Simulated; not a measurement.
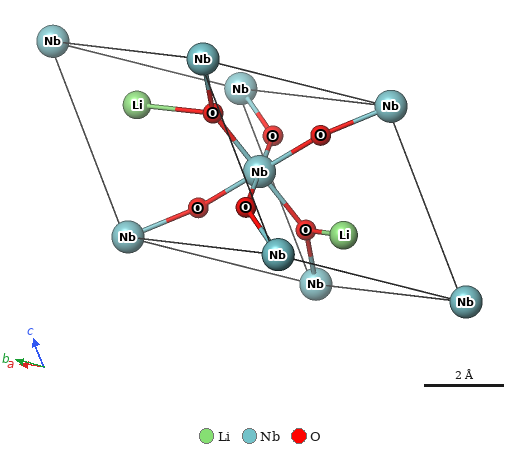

The structure as given in the input (ball-and-stick view of the reduced cell, seen at an oblique angle). An atom can appear more than once, as a periodic image.

Single-point calculation, with input and output: LiNbO3

System: LiNbO3 (P1, 10 atoms in the cell).
Method: DFT r2SCAN, scalar-relativistic, plane waves, PAW, no spin polarisation.

The structure derives from an entry of the Crystallography Open Database. It belongs to a series of runs on one base structure; here: all Li atoms moved 0.5 A in one direction. Figures and captions count atoms from 1; the log counts them from 0 in places.

## The input
```yaml
crystal:
  lattice:
    - [2.592387264, 1.4967154847, 4.5628211585]
    - [-2.592387264, 1.4967154847, 4.5628211585]
    - [0.0, -2.9934309694, 4.5628211585]
  atoms:
    - { symbol: Li, position: [0.2016033571, 0.3353079202, 0.2034121778] }
    - { symbol: Li, position: [0.7016033571, 0.8353079202, 0.7034121778] }
    - { symbol: Nb, position: [0.0120991607, -0.02132698, 0.0116469556] }
    - { symbol: Nb, position: [0.5120991607, 0.47867302, 0.5116469556] }
    - { symbol: O, position: [0.1405827059, 0.3501894748, 0.7616469556] }
    - { symbol: O, position: [0.7620991607, 0.1071565652, 0.3831634104] }
    - { symbol: O, position: [0.3836156155, 0.72867302, 0.1401305008] }
    - { symbol: O, position: [0.8836156155, 0.6071565652, 0.2616469556] }
    - { symbol: O, position: [0.2620991607, 0.8501894748, 0.6401305008] }
    - { symbol: O, position: [0.6405827059, 0.22867302, 0.8831634104] }
basis:
  ecutwfc: 500
kpoints:
  mp_grid: { grid: [6, 6, 6] }
hamiltonian:
  xc: r2scan
scf:
  occupations: { method: gaussian, width: 0.05 }
output:
  forces: true
  stress: true
  eigenvalues: true
  write_density: true
  write_potential: true
  elf: true
  volumetric_format: npy
```

Machine: 2 threads of Arm Neoverse V1, 24 GiB of memory available, shared host.

Launched with:
```bash
dft run input.yaml --threads 2 --pin off --max-ram 5120MiB --backend cpu --events-out ev --progress --plain --runs-dir out
```

## What the program printed
```
Engine: dft, aarch64-unknown-linux-gnu
Pseudopotentials: kind: paw
Pseudopotential: Li, paw, valence charge 3, recommended cutoff 500 eV (meta_gga), Li.paw
Pseudopotential: Nb, paw, valence charge 13, recommended cutoff 500 eV (meta_gga), Nb.paw
Pseudopotential: O, paw, valence charge 6, recommended cutoff 500 eV (meta_gga), O.paw
Functional definition: r2SCAN
  parameter k0 = 0.174
  parameter k1 = 0.065
  parameter a1 = 4.9479
  exchange = r2scan_x(k0 = k0, k1 = k1, a1 = a1)
  correlation = r2scan_c
Crystal: 10 atoms, lattice volume = 106.224 Å³
Basis set: ecut = 500 eV, 2699 PW (Γ), exchange–correlation on 160×160×160 points (64 copies of the dense FFT grid, shifted against one another)
Bands: 44, of which v1, the nominal top of the filled ones, is band 34 counted from 1 (33 counted from 0)
Symmetry: 1 space group operations
Space group: P1 (ITA 1), of the structure as read, at distance tolerance 4.7e-5 Å
k-points: 112 of 216 (time reversal used)
Non-local potential: Li, projectors of the file, l = 0: 3, l = 1: 2, l = 2: 1
Non-local potential: Nb, projectors of the file, l = 0: 3, l = 1: 2, l = 2: 2, l = 3: 1
Non-local potential: O, projectors of the file, l = 0: 2, l = 1: 2, l = 2: 1
PAW form: soft (Blöchl's): semilocal exchange-correlation on the pseudo side does not see the compensation charge
PAW frozen core: Nb, regenerated for the run's functional (the file was generated under x = pbe(κ = 0.804, μ = 0.2195149727645171), c = pbe(β = 0.06672455060314922))
PAW frozen core: O, regenerated for the run's functional (the file was generated under x = pbe(κ = 0.804, μ = 0.2195149727645171), c = pbe(β = 0.06672455060314922))
PAW one-centre angular grid: Li, 302 points (default); XC on 327 of its mesh's 2665 points in the sphere
PAW one-centre angular grid: Nb, 590 points (default); XC on 160 Gauss nodes
PAW one-centre angular grid: O, 302 points (default); XC on 160 Gauss nodes
Initial density: superposition of atomic densities (neutral atoms: chi_scale 0, normalization atom), corrected by the library's trained network
Initial wavefunctions: pseudopotential atomic-orbital guess
Functional: x = r2scan, c = r2scan; τ floored in thin density (d = 2e-4 eV/Å³)
SCF iter   1: F=—  HF=-12959.586087 eV  |F-HF|=—  |Δ(HF+E_count)|=         —  Δρ=1.79e-2  dr2=4.73e-1  dr2_τ=6.10e-1  ethr=1.77e-3  ⟨swp⟩=6.2  Hψ=19538  notcnv=0  defer=15
preconditioner: auto → Resta (q_TF=auto, 2.533 Å⁻¹)  ε∞=4.9  [insulator: Δε(μ)=3.336 eV  Ē_g=12.626 eV  σ=0.050 eV  W_gap=1.00  n_scr=26 (ndim 8)  ℏωp=25.0 eV  f_vac=0.021  D(μ)=0.00/eV (n_scr^D=0)  ε∞_Penn≈4.9]
SCF iter   2: F=—  HF=-12959.662544 eV  |F-HF|=—  |Δ(HF+E_count)|=   7.65e-2  Δρ=7.94e-3  dr2=2.33e-2  dr2_τ=2.76e-2  ethr=6.96e-4  ⟨swp⟩=2.3  Hψ=8630  notcnv=0  defer=424
SCF iter   3: F=—  HF=-12959.664363 eV  |F-HF|=—  |Δ(HF+E_count)|=   1.82e-3  Δρ=3.19e-3  dr2=5.88e-3  dr2_τ=6.11e-4  ethr=3.42e-5  ⟨swp⟩=2.0  Hψ=7853  notcnv=0  defer=424
SCF iter   4: F=—  HF=-12959.664638 eV  |F-HF|=—  |Δ(HF+E_count)|=   2.75e-4  Δρ=1.41e-3  dr2=1.10e-3  dr2_τ=1.30e-4  ethr=8.64e-6  ⟨swp⟩=2.9  Hψ=7823  notcnv=0  defer=424
SCF iter   5: F=—  HF=-12959.664615 eV  |F-HF|=—  |Δ(HF+E_count)|=   2.36e-5  Δρ=3.86e-4  dr2=8.80e-5  dr2_τ=1.70e-5  ethr=1.61e-6  ⟨swp⟩=2.0  Hψ=6500  notcnv=0  defer=424
SCF iter   6: F=—  HF=-12959.664624 eV  |F-HF|=—  |Δ(HF+E_count)|=   9.91e-6  Δρ=6.23e-5  dr2=4.34e-6  dr2_τ=3.24e-7  ethr=1.29e-7  ⟨swp⟩=2.7  Hψ=8412  notcnv=0  defer=424
SCF iter   7: F=—  HF=-12959.664626 eV  |F-HF|=—  |Δ(HF+E_count)|=   1.88e-6  Δρ=2.78e-5  dr2=6.95e-7  dr2_τ=9.40e-8  ethr=6.38e-9  ⟨swp⟩=2.0  Hψ=7104  notcnv=0  defer=424
SCF iter   8: F=-12959.664626 eV  HF=-12959.664626 eV  |F-HF|=1.53e-8  |Δ(HF+E_count)|=   6.42e-8  Δρ=8.44e-6  dr2=7.64e-8  dr2_τ=7.63e-9  ethr=1.47e-10  ⟨swp⟩=12.3  Hψ=34122  notcnv=0
SCF 1 converged in 8 iterations: F = -12959.664626 eV  dr2 = 7.64e-8
  greatest PAW one-centre occupation: 1.001 electrons in one spin orbital (limit 2), on the Nb atom at site 2 (counted from 0), in its partial waves of l = 0
SCF converged after 8 iterations
Free energy (F): -12959.664626 eV
Harris-Foulkes:  -12959.664626 eV  (|F-HF|=1.53e-8)
Internal energy: -12959.664626 eV  (E = F + TS)
E sigma→0 (E₀):  -12959.664626 eV
Fermi energy:    8.489374 eV
--- Per-component energies (eV) ---
  E_band       = -587.235609
  E_kinetic    = 1894.976509
  E_local      = -4339.353720  (includes V_loc(G=0)·N_el)
  E_nonlocal   = 444.211431
  E_hartree    = 1474.019745
  E_xc         = -804.754331
  E_vxc        = -1142.969600  (∫ρ·V_xc dr)
  E_paw        = -7180.374117  (= ΣΔE_a)
  E_vpaw       = -464.750655  (= ΣTr[D̂ρ^β])
  E_aug_tail   = 0.006040  (compensation charges beyond the density's cutoff)
  E_vtau       = 72.597490  (kinetic-family band-sum trace: ∫τ·v_τ [+ j·A + Jᵃ·Aᵃ] dr)
  E_ewald      = -4447.819677
  E_core_change = -0.576507  (= ΣΔE_core)
  E_smearing   = -0.000000  (= −TS)
  E_closure    = 0.000000  (closes the sum)
  Σ components = -12959.664626   (vs F -12959.664626, Δ=0.00e0)
--- Forces (eV/Å), atoms counted from 1 ---
  atom   1  Li     4.19047004     0.14263714    -0.21451966
  atom   2  Li     1.91285421    -3.54214642    -0.20916550
  atom   3  Nb    -0.71004546     0.89950183     0.02543550
  atom   4  Nb    -1.13780313     0.13709981     0.02719913
  atom   5  O      0.20509362     0.02182049     0.24095612
  atom   6  O     -1.12104107     2.83357572     0.28412218
  atom   7  O     -0.13328734     0.06790705    -0.34208101
  atom   8  O     -3.15338018    -0.45261177     0.28212218
  atom   9  O      0.07794284    -0.18437757     0.24936883
  atom  10  O     -0.13077778     0.07658401    -0.34346380
  max |Σ_I F_I| component: 2.60e-5 eV/Å
--- Stress (GPa, compression-positive) ---
        9.056506      -1.385376      -1.853865
       -1.385409       7.142293       1.096631
       -1.853863       1.096618      -0.606939
  P = ⅓ Tr σ = 5.1973 GPa (51.973 kbar)
--- Band table (eV; the first three rows and the last of 112) ---
  k-point 0: bands = ["-49.1537", "-49.1367", "-36.8053", "-36.8026", "-24.6741", "-24.6730", "-24.6454", "-24.4765", "-24.4746", "-24.4295", "-11.0876", "-10.6715", "-10.5815", "-9.3130", "-9.3106", "-9.2112", "1.8752", "1.9370", "2.3530", "2.5372", "2.5691", "3.5009", "4.7032", "4.7587", "5.2907", "5.6967", "6.2231", "6.3955", "6.4193", "6.7113", "6.7749", "6.8046", "6.8315", "6.9417", "9.9707", "10.0323", "10.1821", "12.0913", "12.1419", "13.1151", "14.7440", "14.9847", "15.0030", "18.3938"]
  k-point 1: bands = ["-49.1526", "-49.1378", "-36.8052", "-36.8027", "-24.6616", "-24.6605", "-24.6319", "-24.4907", "-24.4885", "-24.4448", "-10.9849", "-10.6021", "-10.5005", "-9.4315", "-9.4043", "-9.3135", "2.0756", "2.1520", "2.5197", "2.6625", "2.7283", "3.5173", "4.5267", "4.6725", "5.0347", "5.5355", "5.9452", "6.1012", "6.2963", "6.5491", "6.6705", "6.7190", "6.8356", "6.9913", "10.2467", "10.3427", "10.4734", "12.1992", "12.2573", "12.9034", "14.9322", "15.0212", "15.1482", "18.1123"]
  k-point 2: bands = ["-49.1495", "-49.1409", "-36.8050", "-36.8030", "-24.6274", "-24.6252", "-24.5941", "-24.5288", "-24.5259", "-24.4859", "-10.7062", "-10.4144", "-10.2890", "-9.7376", "-9.6332", "-9.5774", "2.6002", "2.6799", "2.9379", "3.1013", "3.1858", "3.6022", "4.0845", "4.3173", "4.4082", "5.0086", "5.1479", "5.2811", "6.1851", "6.4983", "6.6183", "6.7507", "6.8594", "6.9623", "10.8884", "10.9522", "11.1284", "12.1303", "12.2158", "12.3941", "15.1953", "15.4335", "15.9739", "17.3789"]
  k-point 111: bands = ["-49.1452", "-49.1452", "-36.8048", "-36.8031", "-24.5785", "-24.5783", "-24.5745", "-24.5743", "-24.5418", "-24.5418", "-10.3561", "-10.3519", "-10.0327", "-10.0293", "-9.8353", "-9.8342", "3.1063", "3.1099", "3.2795", "3.2797", "3.7435", "3.7442", "4.0153", "4.0174", "4.1446", "4.1459", "4.5930", "4.5934", "6.4150", "6.4167", "6.6193", "6.6212", "6.7336", "6.7350", "11.6546", "11.6547", "11.8578", "11.8592", "11.9673", "11.9683", "16.1566", "16.1589", "16.2966", "16.2976"]
```

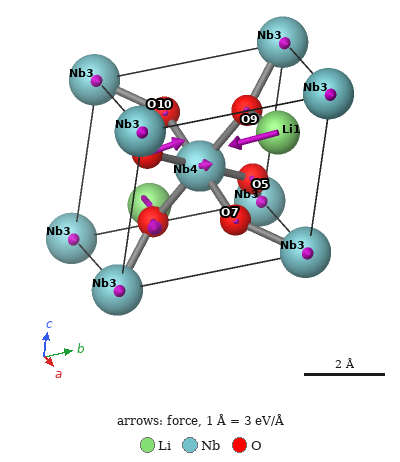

Forces on the atoms as pink arrows (ball-and-stick view of the reduced cell, seen slightly off an axis; atoms are numbered from 1 in the order of the input). The largest act on Li1 (4.20 eV/Å); Li2 (4.03 eV/Å); O8 (3.20 eV/Å); O6 (3.06 eV/Å). The geometry is not a stationary point of this energy.

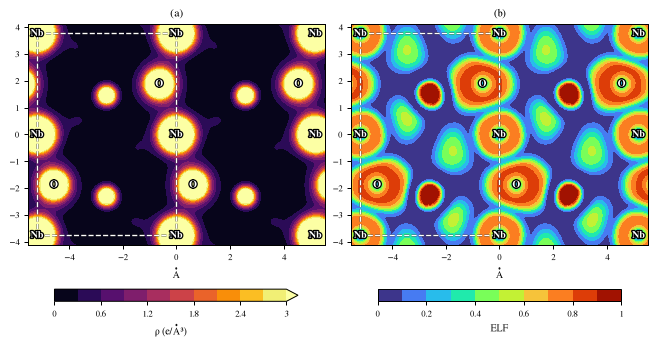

(a) valence electron density; (b) electron localisation function on the (101̄) plane of the conventional cell. Nb–O (1.98 Å): ρ at the midpoint is about 0.89 e/Å³; the ELF peaks at about 0.80 in the valence shell of O, 0.6 Å from its nucleus, and drops to about 0.20 between the two atoms. Away from the nuclei the density in this plane falls to 0.03 e/Å³ at its lowest. The strong features right at Nb lie inside the PAW spheres (semicore, d or f shells) and say nothing about bonding. In a PAW calculation such maps are meaningful between the atoms, not at the nuclei.

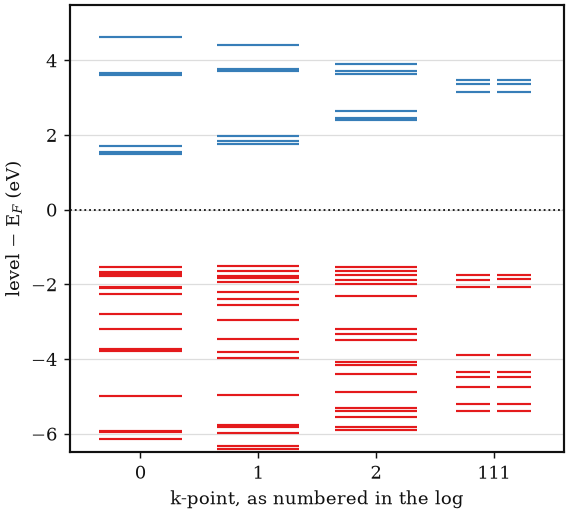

Kohn–Sham levels near the Fermi level (dotted) at the few k-points that the log prints; levels within 0.02 eV of each other stand side by side. Among these points the highest filled and lowest empty levels are 2.98 eV apart; the gap on the full mesh, 2.90 eV, has an edge at a point that isn't printed.

## Summary

- outcome: converged
- space group (tolerance 0.01 Å): P1 (1)
- electrons treated: 68
- free energy: −12959.6646 eV
- Fermi energy: 8.489 eV
- gap on the k-point mesh: 2.90 eV
- pressure: 5.20 GPa
- largest force (length of the vector): 4.198 eV/Å
- wall time: 78 s (CPU time 2.6 min)
- peak memory: 0.87 GiB
